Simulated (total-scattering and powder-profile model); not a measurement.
# MnRhP: the same powder, randomly packed and textured

MnRhP (space group P6̄2m, No. 189); a = 5.996 Å and c = 3.682 Å (computed by DFT). The lines were simulated for Mo Kα₁ and Kα₂ radiation, once for crystallites that point in all directions alike and once for a sample with a preferred orientation. Lines that stand closer than their width are drawn as one, and each pattern is scaled to its own strongest.

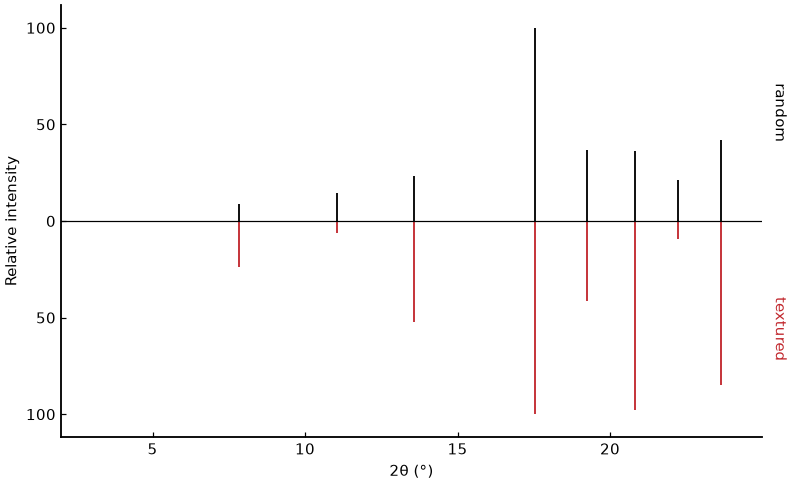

The clearest sign is the peak at 20.8°, (210): 36 % of the strongest in the random powder, 98 % in the textured one. The texture follows the March–Dollase function with parameter 1.5, over 1: crystallites lie mostly with (001) planes standing on the sample's surface, as needles do, and reflections of planes near to (001) lose. All lines stay in place. Only the intensities mislead, for instance when they are used to find atomic positions or phase fractions. The structure is taken as given: this run doesn't tell whether it is the form that the compound takes at room conditions.
